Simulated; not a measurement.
**SiGeF+ (triplet): correlated methods under varied settings**

What do other methods and options give for SiGeF+ (triplet) at this geometry, and how long do they take?

Computed with an electronic-structure code, Gaussian basis. Level: the settings change from run to run.

31 further runs of the same task are left out: 12 for a known fault of the program, 8 that didn't finish, 11 set aside as unsound or not needed.

**1. What is computed**

The geometry is a PBE0/def2-TZVP stationary point (not a proven minimum) of the parent state, kept for this charge and spin. No spin-orbit coupling is included. The filled d shell of Ge may be among the frozen orbitals whatever the setting's name suggests; the logs give the count.

3 atoms, charge 1, spin multiplicity 3.

Atoms are counted from 1 here; the program's logs count them from 0.

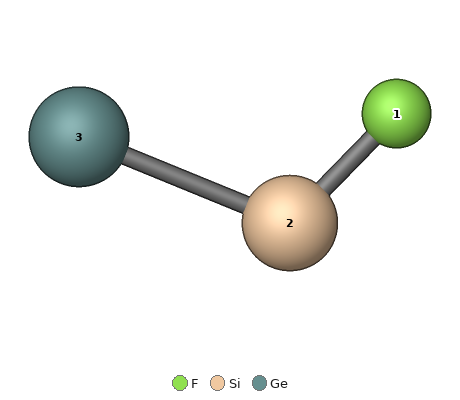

The geometry (fluorine green, silicon light orange, germanium teal); atoms are numbered from 1 in the order of the file.

**2. CCSD/STO-3G**

in.yaml

```yaml
crystal:
  periodic: [false, false, false]
  atoms:
    - {symbol: F, position_ang: [0.000000, -0.643638, 2.239660]}
    - {symbol: Si, position_ang: [0.000000, 0.614886, 1.236912]}
    - {symbol: Ge, position_ang: [0.000000, -0.069401, -1.064004]}
basis:
  gaussian: {orbitals: STO-3G}
total_charge: 1
magnetization: {spin_polarized: false, initial_magnetization: 2}
hamiltonian: {xc: {name: PBE0}}
correlation: {method: ccsd, electrons: outside_noble_gas}
```

Started as:

```sh
> dft run in.yaml --threads 1 --pin off --events-out ev --progress --plain --max-ram 2393MiB
```

Output:

```text
Functional definition: PBE0
  name "PBE0"
  cite "Adamo & Barone, J. Chem. Phys. 110, 6158 (1999) doi:10.1063/1.478522"
  cite "Perdew, Burke & Ernzerhof, Phys. Rev. Lett. 77, 3865 (1996) doi:10.1103/PhysRevLett.77.3865"
  parent pbe
  parameter a = 0.25
  parameter kappa = 0.804
  parameter beta = 0.06672455060314922
  exchange = (1 - a)*pbe_x(kappa = kappa, mu = beta*pi^2/3) + a*exact_x
  correlation = pbe_c(beta = beta)
338 factors; integrals over basis functions are off by at most 2.2e-5 eV
mean field evaluation 1: about -66278.6077 eV, gradient 7.8e1 eV
mean field evaluation 2: about -66278.6160 eV, gradient 7.8e1 eV
mean field evaluation 4: about -66301.0117 eV, gradient 3.9e1 eV
mean field evaluation 8: about -66310.1807 eV, gradient 2.5e0 eV
mean field evaluation 16: about -66310.2204 eV, gradient 5.5e-3 eV
mean field evaluation 32: about -66308.2324 eV, gradient 1.4e1 eV
mean field evaluation 64: about -66283.1636 eV, gradient 3.9e1 eV
mean field evaluation 96: about -66306.3413 eV, gradient 5.6e0 eV
mean field -66310.22041030 eV, -2436.8556533967 hartree, gradient 8.6e-6 eV, S^2 2.000000; 6 other end points of the search recorded, 0 dependent functions left out
mean field evaluation 128: about -66263.5538 eV, gradient 5.6e-4 eV
20 core orbitals not correlated, not the lowest: weight in the atoms' cores, before any rotation towards them, 0.520 or more for the frozen orbitals, at most 0.473 for the correlated occupied ones
reference -66262.71920385 eV, -2435.1100162573 hartree; 8, 6 occupied and 4, 6 virtual orbitals, 338 factors
second order -2.84584415 eV of doubles, -0.58207603 eV of singles
cycle   1  -2.69583590 eV  change    6.6e-1 eV  update   1.8e-1
cycle   2  -3.17165088 eV  change   -4.8e-1 eV  update   9.7e-2
cycle   3  -3.22745059 eV  change   -5.6e-2 eV  update   2.3e-2
cycle   4  -3.24407415 eV  change   -1.7e-2 eV  update   8.0e-3
cycle   5  -3.25123778 eV  change   -7.2e-3 eV  update   3.9e-3
cycle   6  -3.25097868 eV  change    2.6e-4 eV  update   1.9e-3
cycle   7  -3.25007049 eV  change    9.1e-4 eV  update   1.1e-3
cycle   8  -3.25046627 eV  change   -4.0e-4 eV  update   7.1e-4
cycle   9  -3.25076725 eV  change   -3.0e-4 eV  update   5.4e-4
cycle  10  -3.25059096 eV  change    1.8e-4 eV  update   3.6e-4
cycle  11  -3.25057401 eV  change    1.7e-5 eV  update   2.0e-4
cycle  12  -3.25058700 eV  change   -1.3e-5 eV  update   1.0e-4
cycle  13  -3.25050334 eV  change    8.4e-5 eV  update   5.9e-5
cycle  14  -3.25051475 eV  change   -1.1e-5 eV  update   3.1e-5
cycle  15  -3.25051353 eV  change    1.2e-6 eV  update   1.6e-5
Total energy: -66265.96971738 eV, -2435.2294704262 hartree
```

Wall time 4.5 s (1 thread of Arm Neoverse V2, shared host).

From the report: correlation -3.2505 eV; T1 0.024; largest double amplitude 0.09. The orbitals are Kohn-Sham ones, so correlation energy and T1 don't compare with those on Hartree-Fock orbitals.

**3. MP2 on ROHF/6-31G**

in.yaml, as its differences from that of step 2:

```diff
@@ -7,6 +7,6 @@
 basis:
-  gaussian: {orbitals: STO-3G}
+  gaussian: {orbitals: 6-31G}
 total_charge: 1
 magnetization: {spin_polarized: false, initial_magnetization: 2}
-hamiltonian: {xc: {name: PBE0}}
-correlation: {method: ccsd, electrons: outside_noble_gas}
+correlation: {method: mp2, electrons: valence}
+output: {forces: true}
```

Launched as before.

Output:

```text
Functional definition: HF
  name "HF"
  cite "Fock, Z. Phys. 61, 126 (1930) doi:10.1007/BF01340294"
  parent pbe
  exchange = exact_x
  correlation = 0
465 factors; integrals over basis functions are off by at most 3.3e-4 eV
mean field evaluation 1: about -67015.2877 eV, gradient 5.7e1 eV
mean field evaluation 2: about -67015.3345 eV, gradient 5.7e1 eV
mean field evaluation 4: about -67022.3124 eV, gradient 5.8e0 eV
mean field evaluation 8: about -67022.5387 eV, gradient 8.0e-1 eV
mean field evaluation 16: about -67022.5826 eV, gradient 2.0e-5 eV
mean field evaluation 32: about -67022.1662 eV, gradient 3.4e0 eV
mean field evaluation 64: about -67021.4781 eV, gradient 5.7e0 eV
mean field evaluation 96: about -67014.7461 eV, gradient 1.4e1 eV
mean field evaluation 128: about -67022.4386 eV, gradient 1.4e0 eV
mean field -67022.58263186 eV, -2463.0344821827 hartree, gradient 2.9e-6 eV, S^2 2.000000; 10 other end points of the search recorded, 0 dependent functions left out
mean field evaluation 160: about -67022.5178 eV, gradient 1.8e0 eV
mean field evaluation 192: about -67014.7231 eV, gradient 1.2e1 eV
mean field evaluation 224: about -67022.7346 eV, gradient 8.6e-2 eV
15 core orbitals not correlated: weight in the atoms' cores, before any rotation towards them, 1.000 or more for the frozen orbitals, at most 0.000 for the correlated occupied ones
reference -67022.58263186 eV, -2463.0344821827 hartree; 13, 11 occupied and 23, 25 virtual orbitals, 465 factors
second order -9.48341356 eV of doubles, -0.07222158 eV of singles
the calculation of the forces begins
Total energy: -67032.13826700 eV, -2463.3856452970 hartree
Atom 0 at     0.000000    -0.643638     2.239660 Å, force     0.000000    -2.165820     1.661648 eV/Å
Atom 1 at     0.000000     0.614886     1.236912 Å, force    -0.000000     2.687518    -0.025150 eV/Å
Atom 2 at     0.000000    -0.069401    -1.064004 Å, force    -0.000000    -0.521698    -1.636498 eV/Å
Dipole moment:    -0.000000     0.377022    -0.307491 e Å
```

Run time: 4.6 s. Hardware: 1 thread of Arm Neoverse V2, shared host.

**4. MP2 on ROHF/cc-pVDZ**

in.yaml, as its differences from that of step 3:

```diff
@@ -7,6 +7,6 @@
 basis:
-  gaussian: {orbitals: 6-31G}
+  gaussian: {orbitals: cc-pVDZ}
 total_charge: 1
 magnetization: {spin_polarized: false, initial_magnetization: 2}
+hamiltonian: {pseudopotentials: {relativity: scalar}}
 correlation: {method: mp2, electrons: valence}
-output: {forces: true}
```

Launched as before.

Output:

```text
Functional definition: HF
  name "HF"
  cite "Fock, Z. Phys. 61, 126 (1930) doi:10.1007/BF01340294"
  parent pbe
  exchange = exact_x
  correlation = 0
643 factors; integrals over basis functions are off by at most 7.1e-4 eV
mean field evaluation 1: about -67508.3155 eV, gradient 5.7e1 eV
mean field evaluation 2: about -67508.3206 eV, gradient 5.7e1 eV
mean field evaluation 4: about -67515.6207 eV, gradient 5.2e0 eV
mean field evaluation 8: about -67515.8282 eV, gradient 2.1e-1 eV
mean field evaluation 16: about -67515.0434 eV, gradient 4.2e0 eV
mean field evaluation 32: about -67515.3565 eV, gradient 3.7e-1 eV
mean field evaluation 64: about -67515.8318 eV, gradient 6.3e-2 eV
mean field evaluation 96: about -67515.8295 eV, gradient 1.2e-1 eV
mean field -67515.83212198 eV, -2481.1610666082 hartree, gradient 2.9e-6 eV, S^2 2.000000; 11 other end points of the search recorded, 0 dependent functions left out
mean field evaluation 128: about -67516.0423 eV, gradient 6.2e-1 eV
mean field evaluation 160: about -67508.5847 eV, gradient 9.0e-1 eV
15 core orbitals not correlated: weight in the atoms' cores, before any rotation towards them, 1.000 or more for the frozen orbitals, at most 0.000 for the correlated occupied ones
reference -67515.83212198 eV, -2481.1610666082 hartree; 13, 11 occupied and 31, 33 virtual orbitals, 643 factors
second order -8.68883072 eV of doubles, -0.09906339 eV of singles
Total energy: -67524.62001609 eV, -2481.4840157600 hartree
Relativity: scalar
```

Wall time 6.5 s (1 thread of Arm Neoverse V2, shared host).

**5. BCCD(T) on ROHF/6-31G**

in.yaml

```yaml
crystal:
  periodic: [false, false, false]
  atoms:
    - {symbol: F, position_ang: [0.000000, -0.643638, 2.239660]}
    - {symbol: Si, position_ang: [0.000000, 0.614886, 1.236912]}
    - {symbol: Ge, position_ang: [0.000000, -0.069401, -1.064004]}
basis:
  gaussian: {orbitals: 6-31G}
total_charge: 1
magnetization: {spin_polarized: false, initial_magnetization: 2}
hamiltonian: {pseudopotentials: {relativity: none}}
correlation: {method: bccd_t, electrons: valence}
output: {forces: true}
```

Same command.

Output:

```text
Functional definition: HF
  name "HF"
  cite "Fock, Z. Phys. 61, 126 (1930) doi:10.1007/BF01340294"
  parent pbe
  exchange = exact_x
  correlation = 0
465 factors; integrals over basis functions are off by at most 3.3e-4 eV
mean field evaluation 1: about -67015.2877 eV, gradient 5.7e1 eV
mean field evaluation 2: about -67015.3345 eV, gradient 5.7e1 eV
mean field evaluation 4: about -67022.3124 eV, gradient 5.8e0 eV
mean field evaluation 8: about -67022.5387 eV, gradient 8.0e-1 eV
mean field evaluation 16: about -67022.5826 eV, gradient 2.0e-5 eV
mean field evaluation 32: about -67020.1018 eV, gradient 9.9e0 eV
mean field evaluation 64: about -67020.1018 eV, gradient 9.9e0 eV
mean field evaluation 96: about -67022.0777 eV, gradient 1.5e0 eV
mean field evaluation 128: about -67022.5803 eV, gradient 2.1e-1 eV
mean field evaluation 160: about -67021.1961 eV, gradient 2.0e0 eV
mean field evaluation 192: about -67020.3009 eV, gradient 2.9e-3 eV
mean field evaluation 224: about -67015.4530 eV, gradient 1.9e0 eV
mean field evaluation 256: about -67012.4320 eV, gradient 1.3e1 eV
mean field evaluation 288: about -67015.2633 eV, gradient 2.5e0 eV
mean field evaluation 320: about -67015.3366 eV, gradient 5.6e-4 eV
mean field evaluation 352: about -67015.4922 eV, gradient 2.2e-1 eV
mean field evaluation 384: about -67015.1666 eV, gradient 4.6e-2 eV
mean field evaluation 416: about -67019.4459 eV, gradient 4.4e0 eV
mean field evaluation 448: about -67020.3167 eV, gradient 5.9e-1 eV
mean field evaluation 480: about -67014.2571 eV, gradient 4.4e0 eV
mean field evaluation 512: about -67013.1563 eV, gradient 4.4e-1 eV
mean field evaluation 544: about -67013.5781 eV, gradient 2.5e-1 eV
mean field evaluation 576: about -67012.6060 eV, gradient 1.7e-1 eV
mean field evaluation 608: about -67022.3042 eV, gradient 6.2e0 eV
mean field evaluation 640: about -67019.3583 eV, gradient 8.0e-1 eV
mean field evaluation 672: about -67020.3009 eV, gradient 4.2e-4 eV
mean field evaluation 704: about -67016.2092 eV, gradient 1.0e-1 eV
mean field evaluation 736: about -67015.0197 eV, gradient 2.0e-3 eV
mean field -67022.58263186 eV, -2463.0344821827 hartree, gradient 2.9e-6 eV, S^2 2.000000; 12 other end points of the search recorded, 0 dependent functions left out
mean field evaluation 768: about -67022.6224 eV, gradient 1.2e0 eV
mean field evaluation 800: about -67022.2828 eV, gradient 4.0e-1 eV
mean field evaluation 832: about -67017.6945 eV, gradient 7.8e0 eV
determinant -67022.58263186 eV, -2463.0344821827 hartree, with singles and doubles -67032.25035065 eV, -2463.3897642952 hartree
determinant -67022.08853583 eV, -2463.0163244885 hartree, with singles and doubles -67031.60016557 eV, -2463.3658704343 hartree
determinant -67020.30088921 eV, -2462.9506296870 hartree, with singles and doubles -67029.80064022 eV, -2463.2997390973 hartree
determinant -67019.33613665 eV, -2462.9151756844 hartree, with singles and doubles -67029.38665431 eV, -2463.2845253958 hartree
15 core orbitals not correlated: weight in the atoms' cores, before any rotation towards them, 1.000 or more for the frozen orbitals, at most 0.000 for the correlated occupied ones
reference -67022.58263186 eV, -2463.0344821827 hartree; 13, 11 occupied and 23, 25 virtual orbitals, 465 factors
second order -9.48341356 eV of doubles, -0.07222158 eV of singles
cycle   1  -9.64470103 eV  change    2.3e-2 eV  update   2.0e-2
cycle   2  -9.63984906 eV  change    4.9e-3 eV  update   8.8e-3
cycle   3  -9.64099360 eV  change   -1.1e-3 eV  update   6.9e-3
cycle   4  -9.63672916 eV  change    4.3e-3 eV  update   4.9e-3
cycle   5  -9.64138629 eV  change   -4.7e-3 eV  update   3.3e-3
cycle   6  -9.64115047 eV  change    2.4e-4 eV  update   1.9e-3
cycle   7  -9.64029441 eV  change    8.6e-4 eV  update   1.0e-3
cycle   8  -9.64002465 eV  change    2.7e-4 eV  update   6.6e-4
cycle   9  -9.64016036 eV  change   -1.4e-4 eV  update   3.5e-4
cycle  10  -9.64008999 eV  change    7.0e-5 eV  update   1.8e-4
cycle  11  -9.64010998 eV  change   -2.0e-5 eV  update   9.4e-5
cycle  12  -9.64013199 eV  change   -2.2e-5 eV  update   4.2e-5
cycle  13  -9.64011643 eV  change    1.6e-5 eV  update   2.0e-5
cycle  14  -9.64012298 eV  change   -6.6e-6 eV  update   1.1e-5
cycle  15  -9.64011968 eV  change    3.3e-6 eV  update   5.2e-6
cycle  16  -9.64012198 eV  change   -2.3e-6 eV  update   2.9e-6
cycle  17  -9.64012129 eV  change    6.9e-7 eV  update   1.8e-6
cycle  18  -9.64012210 eV  change   -8.1e-7 eV  update   1.1e-6
cycle  19  -9.64012174 eV  change    3.6e-7 eV  update   6.0e-7
cycle  20  -9.64012179 eV  change   -5.8e-8 eV  update   3.1e-7
cycle  21  -9.64012183 eV  change   -3.7e-8 eV  update   1.9e-7
perturbative correction -0.23417646 eV, -0.0086058261 hartree
the calculation of the forces begins
Total energy: -67032.45693015 eV, -2463.3973559518 hartree
Atom 0 at     0.000000    -0.643638     2.239660 Å, force     0.000000    -2.207477     1.839213 eV/Å
Atom 1 at     0.000000     0.614886     1.236912 Å, force    -0.000000     2.645009    -0.220192 eV/Å
Atom 2 at     0.000000    -0.069401    -1.064004 Å, force    -0.000000    -0.437532    -1.619021 eV/Å
Dipole moment:    -0.000000     0.412726    -0.323733 e Å
```

Wall time 18 s (1 thread of Arm Neoverse V2, shared host).

From the report: correlation -9.8743 eV; largest double amplitude 0.09.

**6. CCSD/cc-pVDZ**

in.yaml

```yaml
crystal:
  periodic: [false, false, false]
  atoms:
    - {symbol: F, position_ang: [0.000000, -0.643638, 2.239660]}
    - {symbol: Si, position_ang: [0.000000, 0.614886, 1.236912]}
    - {symbol: Ge, position_ang: [0.000000, -0.069401, -1.064004]}
basis:
  gaussian: {orbitals: cc-pVDZ}
total_charge: 1
magnetization: {spin_polarized: false, initial_magnetization: 2}
hamiltonian: {xc: {name: r2SCAN}}
correlation: {method: ccsd, electrons: valence}
accuracy: high
```

Same command.

Output:

```text
Functional definition: r2SCAN
  name "r2SCAN"
  cite "Furness, Kaplan, Ning, Perdew & Sun, J. Phys. Chem. Lett. 11, 8208 (2020) doi:10.1021/acs.jpclett.0c02405"
  cite "Furness, Kaplan, Ning, Perdew & Sun, J. Phys. Chem. Lett. 11, 9248 (2020) doi:10.1021/acs.jpclett.0c03077"
  parent r2scan
  parameter k0 = 0.174
  parameter k1 = 0.065
  parameter a1 = 4.9479
  exchange = r2scan_x(k0 = k0, k1 = k1, a1 = a1)
  correlation = r2scan_c
1156 factors; integrals over basis functions are off by at most 4.4e-9 eV
mean field evaluation 1: about -67087.2654 eV, gradient 8.0e1 eV
mean field evaluation 2: about -67087.2553 eV, gradient 8.0e1 eV
mean field evaluation 4: about -67092.7402 eV, gradient 4.3e1 eV
mean field evaluation 8: about -67100.5904 eV, gradient 7.2e-1 eV
mean field evaluation 16: about -67100.5830 eV, gradient 5.9e-3 eV
mean field evaluation 32: about -67099.8269 eV, gradient 1.6e0 eV
mean field evaluation 64: about -67100.5813 eV, gradient 2.4e-1 eV
mean field evaluation 96: about -66981.8783 eV, gradient 9.9e1 eV
mean field -67100.58304557 eV, -2465.9009445160 hartree, gradient 3.8e-8 eV, S^2 2.000000; 8 other end points of the search recorded, 0 dependent functions left out
mean field evaluation 128: about -67033.1590 eV, gradient 1.0e0 eV
mean field evaluation 160: about -67025.2732 eV, gradient 1.3e1 eV
mean field evaluation 192: about -67032.7582 eV, gradient 1.5e-4 eV
15 core orbitals not correlated: weight in the atoms' cores, before any rotation towards them, 1.000 or more for the frozen orbitals, at most 0.000 for the correlated occupied ones
reference -67032.22746880 eV, -2463.3889234027 hartree; 13, 11 occupied and 31, 33 virtual orbitals, 1156 factors
second order -9.48820481 eV of doubles, -0.69342379 eV of singles
cycle   1  -9.69918890 eV  change    4.6e-1 eV  update   1.3e-1
cycle   2  -10.10965525 eV  change   -4.1e-1 eV  update   6.7e-2
cycle   3  -10.22826513 eV  change   -1.2e-1 eV  update   1.7e-2
cycle   4  -10.23665022 eV  change   -8.4e-3 eV  update   7.2e-3
cycle   5  -10.23831580 eV  change   -1.7e-3 eV  update   4.0e-3
cycle   6  -10.24034007 eV  change   -2.0e-3 eV  update   2.7e-3
cycle   7  -10.24061332 eV  change   -2.7e-4 eV  update   1.9e-3
cycle   8  -10.24089910 eV  change   -2.9e-4 eV  update   1.3e-3
cycle   9  -10.24151813 eV  change   -6.2e-4 eV  update   7.8e-4
cycle  10  -10.24137657 eV  change    1.4e-4 eV  update   5.1e-4
cycle  11  -10.24139971 eV  change   -2.3e-5 eV  update   2.9e-4
cycle  12  -10.24145888 eV  change   -5.9e-5 eV  update   1.3e-4
cycle  13  -10.24150478 eV  change   -4.6e-5 eV  update   5.6e-5
cycle  14  -10.24151357 eV  change   -8.8e-6 eV  update   2.2e-5
cycle  15  -10.24152891 eV  change   -1.5e-5 eV  update   1.1e-5
cycle  16  -10.24152514 eV  change    3.8e-6 eV  update   4.5e-6
cycle  17  -10.24152645 eV  change   -1.3e-6 eV  update   2.4e-6
cycle  18  -10.24152651 eV  change   -6.3e-8 eV  update   1.2e-6
cycle  19  -10.24152677 eV  change   -2.6e-7 eV  update   7.5e-7
cycle  20  -10.24152686 eV  change   -9.2e-8 eV  update   3.6e-7
cycle  21  -10.24152696 eV  change   -9.5e-8 eV  update   2.0e-7
cycle  22  -10.24152685 eV  change    1.1e-7 eV  update   9.6e-8
cycle  23  -10.24152690 eV  change   -5.1e-8 eV  update   5.7e-8
cycle  24  -10.24152689 eV  change    5.1e-9 eV  update   3.5e-8
cycle  25  -10.24152673 eV  change    1.6e-7 eV  update   1.0e-7
cycle  26  -10.24152674 eV  change   -1.5e-8 eV  update   3.7e-8
cycle  27  -10.24152675 eV  change   -3.9e-9 eV  update   1.5e-8
cycle  28  -10.24152674 eV  change    1.8e-9 eV  update   7.4e-9
cycle  29  -10.24152675 eV  change   -3.7e-9 eV  update   3.5e-9
cycle  30  -10.24152675 eV  change   9.6e-10 eV  update   1.7e-9
Total energy: -67042.46899554 eV, -2463.7652925686 hartree
```

It took 45 s on 1 thread of Arm Neoverse V2, shared host; peak memory 0.39 GiB.

From the report: correlation -10.2415 eV; T1 0.022; largest double amplitude 0.08. The orbitals are Kohn-Sham ones, so correlation energy and T1 don't compare with those on Hartree-Fock orbitals.

**7. All runs side by side**

| level | correlated | functions | energy (eV) | time |
| --- | --- | --- | --- | --- |
| CCSD/STO-3G (on PBE0 orbitals) | outside noble gas | 32 | -66265.9697 | 4.5 s |
| MP2 on ROHF/6-31G | valence | 51 | -67032.1383 | 4.6 s |
| MP2 on ROHF/cc-pVDZ (relativity set) | valence | 59 | -67524.6200 | 6.5 s |
| BCCD(T) on ROHF/6-31G | valence | 51 | -67032.4569 | 18 s |
| CCSD/cc-pVDZ (on r2SCAN orbitals) | valence | 59 | -67042.4690 | 45 s |

**8. Outcome**

| quantity | value |
| --- | --- |
| runs | 5 |
| quickest | CCSD/STO-3G (on PBE0 orbitals), 4.5 s |
| slowest | CCSD/cc-pVDZ (on r2SCAN orbitals), 45 s |

What this shows: Total energies in different bases, with other cores or another treatment of relativity can't be set against each other. CCSD/cc-pVDZ (on r2SCAN orbitals) took 10 times as long as CCSD/STO-3G (on PBE0 orbitals); the jobs differ in more than the method.
